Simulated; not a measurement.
# H₂SeS₂ (SMILES S[Se]S): one structure at several levels

The atoms stand at a structure displaced at random from a GFN2-xTB minimum. How far do the functionals agree with CCSD(T) there?

Computed with an electronic-structure code, Gaussian basis. Level: single points in def2-TZVPP.

Cores are frozen in the correlated methods. Filled d shells of the heavier atoms are correlated.

### 1 The starting structure

SMILES `S[Se]S`, 5 atoms, charge 0, spin multiplicity 1.

Atoms are counted from 1 here; the program's logs count them from 0.

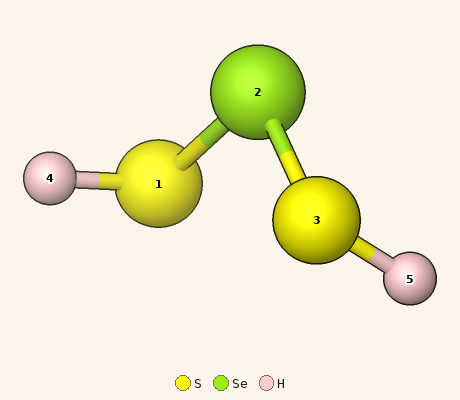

The starting geometry (sulfur yellow, selenium green, hydrogen pink); atoms are numbered from 1 in the order of the file.

As a file:

```xyz
5

S    -1.47550   -0.52290   -0.81830
Se   -0.41720    0.88340    0.41710
S     1.49270    0.18310    0.63360
H    -1.95040   -1.31100    0.13460
H     2.23260    0.41360   -0.40820
```

### 2 CCSD(T)/def2-TZVPP

Input file run/in.yaml:

```yaml
crystal:
  periodic: [false, false, false]
  atoms:
    - {symbol: S, position_ang: [-1.475500, -0.522900, -0.818300]}
    - {symbol: Se, position_ang: [-0.417200, 0.883400, 0.417100]}
    - {symbol: S, position_ang: [1.492700, 0.183100, 0.633600]}
    - {symbol: H, position_ang: [-1.950400, -1.311000, 0.134600]}
    - {symbol: H, position_ang: [2.232600, 0.413600, -0.408200]}
basis:
  gaussian: {orbitals: def2-TZVPP}
correlation: {method: ccsd_t}
output: {forces: true}
```

No record of the launch command was kept for these runs.

The program printed, shortened:

```text
Functional definition: HF
  name "HF"
  cite "Fock, Z. Phys. 61, 126 (1930) doi:10.1007/BF01340294"
  parent pbe
[...]
963 factors; integrals over basis functions are off by at most 7.9e-4 eV
[...]
mean field -86970.20856351 eV, -3196.0962141843 hartree, gradient 6.1e-6 eV, S^2 0.000000; 0 other end points of the search recorded, 0 dependent functions left out
19 core orbitals not correlated: weight in the atoms' cores, before any rotation towards them, 1.000 or more for the frozen orbitals, at most 0.000 for the correlated occupied ones
reference -86970.20856351 eV, -3196.0962141843 hartree; 15, 15 occupied and 126, 126 virtual orbitals, 963 factors
second order -17.01349019 eV of doubles, -0.00000000 eV of singles
cycle   1  -17.44438903 eV  change   -4.3e-1 eV  update   9.4e-2
[...]
cycle  12  -17.97731352 eV  change   -6.5e-8 eV  update   2.8e-6
perturbative correction -0.81238856 eV, -0.0298547290 hartree
[...]
working
Total energy: -86988.99826560 eV, -3196.7867229999 hartree
Atom 0 at    -1.475500    -0.522900    -0.818300 Å, force    -0.456119    -0.475305    -0.941370 eV/Å
Atom 1 at    -0.417200     0.883400     0.417100 Å, force    -2.042613     2.010657    -0.217331 eV/Å
Atom 2 at     1.492700     0.183100     0.633600 Å, force     2.406359    -1.951530     2.259247 eV/Å
Atom 3 at    -1.950400    -1.311000     0.134600 Å, force    -0.078151    -0.279482     0.341656 eV/Å
Atom 4 at     2.232600     0.413600    -0.408200 Å, force     0.170524     0.695660    -1.442203 eV/Å
Dipole moment:     0.032513    -0.052228    -0.024431 e Å
```

Wall time 1.8 min (4 threads, shared host); peak memory 1.9 GiB.

### 3 PBE0-D4/def2-TZVPP

run/in.yaml: that of step 2 with these lines changed.

```diff
@@ -10,3 +10,3 @@
   gaussian: {orbitals: def2-TZVPP}
-correlation: {method: ccsd_t}
-output: {forces: true}
+hamiltonian: {xc: pbe0, dispersion: d4}
+output: {forces: true, orbitals: {seedname: orbitals}}
```

The log in run was not kept; the run's report gives a total energy of -87038.812408 eV.

It took 1.9 s on 4 threads, shared host; peak memory 0.4 GiB.

### 4 wB97M-V/def2-TZVPP

run/in.yaml: that of step 3 with these lines changed.

```diff
@@ -10,3 +10,3 @@
   gaussian: {orbitals: def2-TZVPP}
-hamiltonian: {xc: pbe0, dispersion: d4}
-output: {forces: true, orbitals: {seedname: orbitals}}
+hamiltonian: {xc: {name: wB97M-V}}
+output: {forces: true}
```

The log in run was not kept; the run's report gives a total energy of -87048.954425 eV.

Wall time 6 s (4 threads, shared host); peak memory 0.5 GiB.

### 5 r2SCAN-D4/def2-TZVPP

run/in.yaml: that of step 4 with these lines changed.

```diff
@@ -10,3 +10,3 @@
   gaussian: {orbitals: def2-TZVPP}
-hamiltonian: {xc: {name: wB97M-V}}
+hamiltonian: {xc: r2scan, dispersion: d4}
 output: {forces: true}
```

The log in run was not kept; the run's report gives a total energy of -87052.178341 eV.

Wall time 2.6 s (4 threads, shared host); peak memory 0.22 GiB.

### 6 PBE-D4/def2-TZVPP

run/in.yaml: that of step 5 with these lines changed.

```diff
@@ -10,3 +10,3 @@
   gaussian: {orbitals: def2-TZVPP}
-hamiltonian: {xc: r2scan, dispersion: d4}
+hamiltonian: {xc: pbe, dispersion: d4}
 output: {forces: true}
```

The program printed, shortened:

```text
Functional definition: PBE
  name "PBE"
  cite "Perdew, Burke & Ernzerhof, Phys. Rev. Lett. 77, 3865 (1996) doi:10.1103/PhysRevLett.77.3865"
[... 1 set-up line as earlier in the session ...]
[...]
1073 factors; their error is unknown
[...]
mean field -87034.90635317 eV, -3198.4738141007 hartree, gradient 5.8e-5 eV, S^2 0.000000; 0 other end points of the search recorded, 0 dependent functions left out
[...]
reference -87034.90638473 eV, -3198.4738152605 hartree; 34, 34 occupied and 126, 126 virtual orbitals, 1073 factors
Total energy: -87035.05429477 eV, -3198.4792508543 hartree
Atom 0 at    -1.475500    -0.522900    -0.818300 Å, force    -0.472996    -0.320791    -1.321105 eV/Å
Atom 1 at    -0.417200     0.883400     0.417100 Å, force    -1.926282     2.064575    -0.121743 eV/Å
Atom 2 at     1.492700     0.183100     0.633600 Å, force     2.126800    -1.949228     2.609856 eV/Å
Atom 3 at    -1.950400    -1.311000     0.134600 Å, force    -0.246418    -0.552640     0.622566 eV/Å
Atom 4 at     2.232600     0.413600    -0.408200 Å, force     0.518895     0.758083    -1.789573 eV/Å
Dipole moment:     0.033252    -0.043344    -0.013980 e Å
```

Wall time 1.1 s (4 threads, shared host); peak memory 0.2 GiB.

### 7 HSE06-D4/def2-TZVPP

run/in.yaml: that of step 6 with these lines changed.

```diff
@@ -10,3 +10,3 @@
   gaussian: {orbitals: def2-TZVPP}
-hamiltonian: {xc: pbe, dispersion: d4}
+hamiltonian: {xc: hse06, dispersion: d4}
 output: {forces: true}
```

The log in run was not kept; the run's report gives a total energy of -87038.495705 eV.

It took 2.3 s on 4 threads, shared host; peak memory 0.41 GiB.

### 8 r2SCANh-D4/def2-TZVPP

run/in.yaml: that of step 7 with these lines changed.

```diff
@@ -10,3 +10,3 @@
   gaussian: {orbitals: def2-TZVPP}
-hamiltonian: {xc: hse06, dispersion: d4}
+hamiltonian: {xc: {name: r2SCANh}, dispersion: d4}
 output: {forces: true}
```

The program printed, shortened:

```text
Functional definition: r2SCANh
  name "r2SCANh"
  cite "Bursch, Neugebauer, Ehlert & Grimme, J. Chem. Phys. 156, 134105 (2022) doi:10.1063/5.0086040"
  cite "Furness, Kaplan, Ning, Perdew & Sun, J. Phys. Chem. Lett. 11, 8208 (2020) doi:10.1021/acs.jpclett.0c02405"
  cite "Furness, Kaplan, Ning, Perdew & Sun, J. Phys. Chem. Lett. 11, 9248 (2020) doi:10.1021/acs.jpclett.0c03077"
  parent r2scan
[...]
1076 factors; their error is unknown
[...]
mean field -87051.94116012 eV, -3199.0998317094 hartree, gradient 8.9e-6 eV, S^2 0.000000; 0 other end points of the search recorded, 0 dependent functions left out
[...]
reference -87051.94116851 eV, -3199.0998320176 hartree; 34, 34 occupied and 126, 126 virtual orbitals, 1076 factors
Total energy: -87051.97571267 eV, -3199.1011014924 hartree
Atom 0 at    -1.475500    -0.522900    -0.818300 Å, force    -0.404053    -0.314153    -0.896149 eV/Å
Atom 1 at    -0.417200     0.883400     0.417100 Å, force    -1.783014     1.765745    -0.295362 eV/Å
Atom 2 at     1.492700     0.183100     0.633600 Å, force     2.034204    -1.831991     2.344071 eV/Å
Atom 3 at    -1.950400    -1.311000     0.134600 Å, force    -0.118816    -0.343111     0.387846 eV/Å
Atom 4 at     2.232600     0.413600    -0.408200 Å, force     0.271680     0.723510    -1.540406 eV/Å
Dipole moment:     0.034884    -0.049826    -0.018765 e Å
```

It took 3.4 s on 4 threads, shared host; peak memory 0.41 GiB.

### 9 Comparison

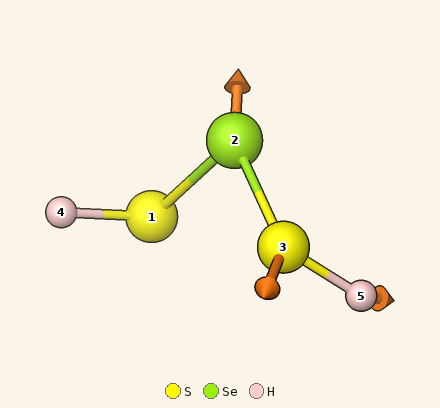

Forces at CCSD(T); the longest arrow is 3.83 eV/Å.

| method | RMS force component (eV/Å) | RMS error against CCSD(T) (eV/Å) | angle to CCSD(T) forces (°) | dipole (D) |
| --- | --- | --- | --- | --- |
| CCSD(T) | 1.344 | reference | reference | 0.32 |
| PBE0-D4 | 1.259 | 0.168 | 6.4 | 0.30 |
| wB97M-V | 1.288 | 0.087 | 2.9 | 0.28 |
| r2SCAN-D4 | 1.298 | 0.150 | 6.2 | 0.30 |
| PBE-D4 | 1.414 | 0.234 | 9.3 | 0.27 |
| HSE06-D4 | 1.263 | 0.167 | 6.4 | 0.30 |
| r2SCANh-D4 | 1.257 | 0.153 | 5.6 | 0.31 |

Energy less the free neutral atoms in their ground states at the same level (atoms from separate runs):

| method | rung | energy less atoms (eV) | from CCSD(T) (eV) |
| --- | --- | --- | --- |
| PBE-D4 | GGA | -13.018 | -1.168 |
| r2SCAN-D4 | meta-GGA | -12.681 | -0.831 |
| PBE0-D4 | hybrid | -12.592 | -0.742 |
| r2SCANh-D4 | hybrid | -12.525 | -0.675 |
| HSE06-D4 | screened hybrid | -12.605 | -0.755 |
| wB97M-V | range-separated hybrid | -12.585 | -0.735 |
| Hartree-Fock | wavefunction | -7.222 | +4.628 |
| MP2 | wavefunction | -12.086 | -0.236 |
| CCSD | wavefunction | -11.469 | +0.381 |
| CCSD(T) | wavefunction | -11.850 | 0 |

What each level took, beside its miss in the forces (shared host):

| method | time | RMS force error (eV/Å) |
| --- | --- | --- |
| CCSD(T) | 1.8 min | 0 |
| PBE0-D4 | 1.9 s | 0.168 |
| wB97M-V | 6 s | 0.087 |
| r2SCAN-D4 | 2.6 s | 0.150 |
| PBE-D4 | 1.1 s | 0.234 |
| HSE06-D4 | 2.3 s | 0.167 |
| r2SCANh-D4 | 3.4 s | 0.153 |

### 10 Results

| quantity | value |
| --- | --- |
| energy less free atoms, CCSD(T)/def2-TZVPP | -11.850 eV |
| RMS force component | 1.257 to 1.414 eV/Å over the methods |
| RMS force error | PBE0-D4 0.168, wB97M-V 0.087, r2SCAN-D4 0.150, PBE-D4 0.234, HSE06-D4 0.167, r2SCANh-D4 0.153 eV/Å |
| HOMO and LUMO, PBE0-D4 | -7.09 and -1.16 eV |
| T1 diagnostic | 0.011 |

What this shows: Against CCSD(T) the functionals' energies less atoms differ by -1.168 to -0.675 eV, PBE-D4 by -1.168 eV. A larger basis would deepen the CCSD(T) value, while the functionals are nearly converged already, so the order here is not reliable. The forces of wB97M-V come nearest to CCSD(T), those of PBE-D4 are farthest. Frozen-core CCSD(T) forces in triple zeta carry basis errors of their own, and this is one geometry, so small gaps rank nothing.
